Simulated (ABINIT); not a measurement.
**Run report: TiTe$_{2}$, phonon calculation (part 1 of 2)**

TiTe$_{2}$ (P-3m1, 3 atoms in the cell), computed with Kohn-Sham DFT of a periodic cell, LDA, PseudoDojo NC SR LDA v0.4.1 standard, no spin polarisation (ABINIT 10.8.3).

The structure derives from an entry of the Crystallography Open Database.

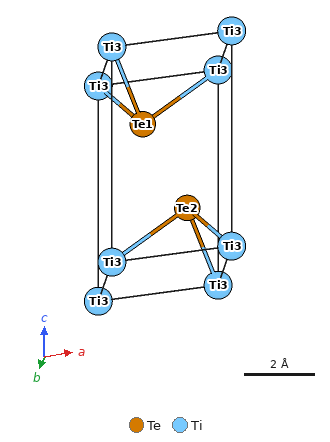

*The input geometry (ball-and-stick view of the cell of the calculation, seen at an oblique angle; atoms are numbered from 1 in the order of the input). An atom can appear more than once, as a periodic image.*

Near neighbours in the periodic cell (some may lie outside the picture): Te has 3 Ti at 2.77 Å; Ti has 6 Te at 2.77 Å.

**Input file**
```
# Datasets
ndtset 2

# Pseudopotentials
pp_dirpath "./"
pseudos "Te.upf, Ti.upf"

# Structure
acell 3.777 3.777 6.498 Angstrom
rprim
     1.0000000000     0.0000000000     0.0000000000
    -0.5000000000     0.8660254038     0.0000000000
     0.0000000000     0.0000000000     1.0000000000
ntypat 2
znucl 52 22
natom 3
typat 1 1 2
xred
            1/3            2/3   0.7372000000
            2/3            1/3   0.2628000000
            0.0            0.0            0.0

# Plane-wave basis
ecut 35.0

# k points
ngkpt 6 6 4
nshiftk 1
shiftk 0.0 0.0 0.5

# Exchange and correlation
ixc 7

# Bands and occupations
nband 31
occopt 3
tsmear 0.05 eV

# SCF cycle
nstep 80

# Output
prteig 0
prtebands 0
prtwf 0
prtden 0
prtpot 0

# Dataset 1: ground state
kptopt1 1
tolvrs1 1.0e-15
prtwf1 1
tolwfr1 1.0e-14
nbdbuf1 4
nline1 6

# Dataset 2: response at q = 0 to atomic displacements
rfphon2 1
rfatpol2 1 3
rfdir2 1 1 1
getwfk2 1
kptopt2 2
nqpt2 1
qpt2 0.0 0.0 0.0
tolvrs2 1.0e-8
```

**File mrgddb.in**
```
merged_DDB
TiTe2
2
runo_DS1_DDB
runo_DS2_DDB
```

**File anaddb.abi**
```
ddb_filepath "merged_DDB"
output_file "anaddb.abo"
outdata_prefix "ana"
asr 1
chneut 0
dipdip 0
dieflag 0
enunit 0
eivec 1
nph1l 1
qph1l 0.0 0.0 0.0 1.0
```

Machine: 4 threads of Intel Xeon (Granite Rapids), 64 GiB of memory available, shared host.

Launch command:
```bash
mpirun --bind-to none -np 4 abinit run.abi > log 2>&1
mrgddb < mrgddb.in > mrgddb.log 2>&1
anaddb anaddb.abi > anaddb.log 2>&1
```

**The program's output**
```
.Version 10.8.3 of ABINIT
 DATASET    1 : space group P-3 m 1 (#164); Bravais hP (primitive hexag.)
================================================================================
 Values of the parameters that define the memory need for DATASET  1.
     intxc =       0    ionmov =       0      iscf =       7    lmnmax =       6
     lnmax =       6     mgfft =      72  mpssoang =       3    mqgrid =    3271
     natom =       3  nloc_mem =       1    nspden =       1   nspinor =       1
    nsppol =       1      nsym =      12    n1xccc =    2501    ntypat =       2
    occopt =       3   xclevel =       1
       mpw =        5402          nfft =      115200          nkpt =          20
================================================================================
================================================================================

 DATASET    2 : space group P-3 m 1 (#164); Bravais hP (primitive hexag.)
================================================================================
 Values of the parameters that define the memory need for DATASET  2 (RF).
     intxc =       0      iscf =       7    lmnmax =       6     lnmax =       6
     mgfft =      72  mpssoang =       3    mqgrid =    3271     natom =       3
  nloc_mem =       1    nspden =       1   nspinor =       1    nsppol =       1
      nsym =      12    n1xccc =    2501    ntypat =       2    occopt =       3
   xclevel =       1
      nfft =      115200          nkpt =          72
================================================================================
================================================================================

--------------------------------------------------------------------------------
------------- Echo of variables that govern the present computation ------------
--------------------------------------------------------------------------------
 -outvars: echo values of preprocessed input variables --------
            acell      7.1374955776E+00  7.1374955776E+00  1.2279440366E+01 Bohr
              amu      1.27600000E+02  4.78800000E+01
             ecut      3.50000000E+01 Hartree
           getwfk1          0
           getwfk2          1
              ixc           7
           jdtset        1    2
                       outvar_i_n : Printing only first  50 k-points.
           kptopt1          1
           kptopt2          2
         kptrlatt        6    0    0      0    6    0      0    0    4
          kptrlen      4.28249735E+01
            natom           3
            nband1         31
            nband2         31
           nbdbuf1          4
           nbdbuf2          2
           ndtset           2
            ngfft          40      40      72
             nkpt1         20
             nkpt2         72
            nline1          6
            nline2          4
             nqpt1          0
             nqpt2          1
            nstep          80
             nsym          12
           ntypat           2
                       prtocc : prtvol=0, do not print more k-points.
           occopt           3
        optdriver1          0
        optdriver2          1
           prtden           0
        prtebands           0
           prteig           0
            prtwf1          1
            prtwf2          0
           rfphon1          0
           rfphon2          1
            rprim      1.0000000000E+00  0.0000000000E+00  0.0000000000E+00
                      -5.0000000000E-01  8.6602540380E-01  0.0000000000E+00
                       0.0000000000E+00  0.0000000000E+00  1.0000000000E+00
           shiftk      0.00000000E+00  0.00000000E+00  5.00000000E-01
          spgroup         164
           tolvrs1     1.00000000E-15
           tolvrs2     1.00000000E-08
           tolwfr1     1.00000000E-14
           tolwfr2     0.00000000E+00
           tsmear      1.83746611E-03 Hartree
            typat      1  1  2
                       outvars : Printing only first  50 k-points.
           xangst     -4.4552268299E-17  2.1806519668E+00  4.7903256000E+00
                       1.8885000000E+00  1.0903259834E+00  1.7076744000E+00
                       0.0000000000E+00  0.0000000000E+00  0.0000000000E+00
            xcart     -8.4191585374E-17  4.1208349931E+00  9.0524034379E+00
                       3.5687477888E+00  2.0604174966E+00  3.2270369282E+00
                       0.0000000000E+00  0.0000000000E+00  0.0000000000E+00
             xred      3.3333333333E-01  6.6666666667E-01  7.3720000000E-01
                       6.6666666667E-01  3.3333333333E-01  2.6280000000E-01
                       0.0000000000E+00  0.0000000000E+00  0.0000000000E+00
            znucl       52.00000   22.00000

================================================================================

 chkinp: Checking input parameters for consistency, jdtset=   1.

 chkinp: Checking input parameters for consistency, jdtset=   2.

================================================================================
== DATASET  1 ==================================================================

--- !DatasetInfo
iteration_state: {dtset: 1, }
dimensions: {natom: 3, nkpt: 20, mband: 31, nsppol: 1, nspinor: 1, nspden: 1, mpw: 5402, }
cutoff_energies: {ecut:  35.0, pawecutdg:  -1.0, }
electrons: {nelect:   4.40000000E+01, charge:   0.00000000E+00, occopt:   3.00000000E+00, tsmear:   1.83746611E-03, }
meta: {optdriver: 0, ionmov: 0, optcell: 0, iscf: 7, paral_kgb: 0, }
...

 Exchange-correlation functional for the present dataset will be:
  LDA: Perdew-Wang 92 LSD fit to Ceperley-Alder data - ixc=7
  J.P.Perdew and Y.Wang, PRB 45, 13244 (1992)

 Real(R)+Recip(G) space primitive vectors, cartesian coordinates (Bohr,Bohr^-1):
 R(1)=  7.1374956  0.0000000  0.0000000  G(1)=  0.1401052  0.0808898  0.0000000
 R(2)= -3.5687478  6.1812525  0.0000000  G(2)=  0.0000000  0.1617795  0.0000000
 R(3)=  0.0000000  0.0000000 12.2794404  G(3)=  0.0000000  0.0000000  0.0814369
 Unit cell volume ucvol=  5.4175248E+02 bohr^3
 Angles (23,13,12)=  9.00000000E+01  9.00000000E+01  1.20000000E+02 degrees

 getcut: wavevector=  0.0000  0.0000  0.0000  ngfft=  40  40  72
         ecut(hartree)=     35.000   => boxcut(ratio)=   2.10434

--- Pseudopotential description ------------------------------------------------
- pspini: atom type   1  psp file is ./Te.upf
  52.00000  16.00000  180309                  znucl, zion, pspdat
12 -1012 2 -1 1278                            pspcod,pspxc,lmax,lloc,mmax
     nproj     2     2     2

- pspini: atom type   2  psp file is ./Ti.upf
  22.00000  12.00000  180309                  znucl, zion, pspdat
12 -1012 2 -1 1568                            pspcod,pspxc,lmax,lloc,mmax
     nproj     2     2     2

   3.83477704E+03                                ecore*ucvol(ha*bohr**3)
--------------------------------------------------------------------------------

================================================================================

--- !BeginCycle
iteration_state: {dtset: 1, }
solver: {iscf: 7, nstep: 80, nline: 6, wfoptalg: 0, }
tolerances: {tolwfr: 1.00E-14, tolvrs: 1.00E-15, }
...

     iter   Etot(hartree)      deltaE(h)  residm     vres2
 ETOT  1  -268.61104041940    -2.686E+02 5.541E-02 4.586E+02
 ETOT  2  -268.68442203958    -7.338E-02 4.006E-06 1.489E+01
 ETOT  3  -268.66812582744     1.630E-02 7.125E-05 2.187E+02
 ETOT  4  -268.68643936031    -1.831E-02 4.929E-05 8.354E-01
 ETOT  5  -268.68661673801    -1.774E-04 1.069E-06 4.069E-02
 ETOT  6  -268.68662150012    -4.762E-06 5.120E-08 1.007E-02
 ETOT  7  -268.68662206220    -5.621E-07 2.889E-09 7.901E-05
 ETOT  8  -268.68662206680    -4.607E-09 5.960E-11 1.926E-06
 ETOT  9  -268.68662206694    -1.351E-10 2.595E-12 2.304E-07
 ETOT 10  -268.68662206695    -1.171E-11 1.238E-13 1.240E-09
 ETOT 11  -268.68662206696    -5.286E-12 9.937E-15 3.172E-11
 ETOT 12  -268.68662206696    -2.387E-12 9.995E-15 4.902E-12
 ETOT 13  -268.68662206696     2.387E-12 9.967E-15 1.339E-11
 ETOT 14  -268.68662206696    -1.137E-13 9.896E-15 6.296E-13
 ETOT 15  -268.68662206695     9.095E-13 9.913E-15 9.034E-16

 At SCF step   15  max residual=  9.91E-15 < tolwfr=  1.00E-14 AND vres2   =  9.03E-16 < tolvrs=  1.00E-15 =>converged.

 Cartesian components of stress tensor (hartree/bohr^3)
  sigma(1 1)=  1.47856726E-04  sigma(3 2)=  0.00000000E+00
  sigma(2 2)=  1.47856726E-04  sigma(3 1)=  0.00000000E+00
  sigma(3 3)=  1.48256851E-04  sigma(2 1)=  0.00000000E+00

--- !ResultsGS
iteration_state: {dtset: 1, }
comment   : Summary of ground state results
lattice_vectors:
- [  7.1374956,   0.0000000,   0.0000000, ]
- [ -3.5687478,   6.1812525,   0.0000000, ]
- [  0.0000000,   0.0000000,  12.2794404, ]
lattice_lengths: [   7.13750,    7.13750,   12.27944, ]
lattice_angles: [ 90.000,  90.000, 120.000, ] # degrees, (23, 13, 12)
lattice_volume:   5.4175248E+02
convergence: {deltae:  9.095E-13, res2:  9.034E-16, residm:  9.913E-15, diffor: null, }
etotal    :  -2.68686622E+02
entropy   :   0.00000000E+00
fermie    :   2.10859834E-01
cartesian_stress_tensor: # hartree/bohr^3
- [  1.47856726E-04,   0.00000000E+00,   0.00000000E+00, ]
- [  0.00000000E+00,   1.47856726E-04,   0.00000000E+00, ]
- [  0.00000000E+00,   0.00000000E+00,   1.48256851E-04, ]
pressure_GPa:  -4.3540E+00
xred      :
- [  3.3333E-01,   6.6667E-01,   7.3720E-01, Te]
- [  6.6667E-01,   3.3333E-01,   2.6280E-01, Te]
- [  0.0000E+00,   0.0000E+00,   0.0000E+00, Ti]
cartesian_forces: # hartree/bohr
- [  1.50901402E-28,  -2.61368895E-28,   6.45941387E-03, ]
- [ -1.50901402E-28,   2.61368895E-28,  -6.45941387E-03, ]
- [ -0.00000000E+00,  -0.00000000E+00,   2.89120579E-19, ]
force_length_stats: {min:   2.89120579E-19, max:   6.45941387E-03, mean:   4.30627591E-03, }
...

 Integrated electronic density in atomic spheres:
 ------------------------------------------------
 Atom  Sphere_radius  Integrated_density
    1        2.00000         11.98316057
    2        2.00000         11.98316057
    3        2.00000          9.48373256
================================================================================

 ----iterations are completed or convergence reached----

 Mean square residual over all n,k,spin=   47.127E-16; max=  99.128E-16
 reduced coordinates (array xred) for    3 atoms
       0.333333333333      0.666666666667      0.737200000000
       0.666666666667      0.333333333333      0.262800000000
       0.000000000000      0.000000000000      0.000000000000
 rms dE/dt=  3.7391E-02; max dE/dt=  7.9318E-02; dE/dt below (all hartree)
    1      -0.000000000000      0.000000000000     -0.079317987397
    2       0.000000000000     -0.000000000000      0.079317987397
    3       0.000000000000      0.000000000000      0.000000000000

 cartesian coordinates (angstrom) at end:
    1     -0.00000000000000     2.18065196676840     4.79032560000000
    2      1.88850000000000     1.09032598338420     1.70767440000000
    3      0.00000000000000     0.00000000000000     0.00000000000000

 cartesian forces (hartree/bohr) at end:
    1      0.00000000000000    -0.00000000000000     0.00645941386841
    2     -0.00000000000000     0.00000000000000    -0.00645941386841
    3     -0.00000000000000    -0.00000000000000     0.00000000000000
 frms,max,avg= 3.0449969E-03 6.4594139E-03   0.000E+00  0.000E+00  0.000E+00 h/b

 cartesian forces (eV/Angstrom) at end:
    1      0.00000000000000    -0.00000000000000     0.33215641602420
    2     -0.00000000000000     0.00000000000000    -0.33215641602420
    3     -0.00000000000000    -0.00000000000000     0.00000000000000
 frms,max,avg= 1.5658004E-01 3.3215642E-01   0.000E+00  0.000E+00  0.000E+00 e/A
 length scales=  7.137495577554  7.137495577554 12.279440366149 bohr
              =  3.777000000000  3.777000000000  6.498000000000 angstroms
 Fermi (or HOMO) energy (hartree) =   0.21086   Average Vxc (hartree)=  -0.39278
 Eigenvalues (hartree) for nkpt=  20  k points:
 kpt#   1, nband= 31, wtk=  0.01389, kpt=  0.0000  0.0000  0.1250 (reduced coord)
  -1.87733   -1.12435   -1.12435   -1.12418   -1.12418   -1.12354   -1.12354   -1.12348
  -1.12348   -1.12328   -1.12321   -1.01570   -1.01570   -1.01524   -0.24236   -0.19225
   0.02854    0.15288    0.15288    0.20690    0.22729    0.22729    0.24262    0.25105
   0.25105    0.32861    0.32861    0.40379    0.43586    0.50255    0.50255
      occupation numbers for kpt#   1
   2.00000    2.00000    2.00000    2.00000    2.00000    2.00000    2.00000    2.00000
   2.00000    2.00000    2.00000    2.00000    2.00000    2.00000    2.00000    2.00000
   2.00000    2.00000    2.00000    1.79217    0.00026    0.00026    0.00000    0.00000
   0.00000    0.00000    0.00000    0.00000    0.00000    0.00000    0.00000
 prteigrs : prtvol=0 or 1, do not print more k-points.
```
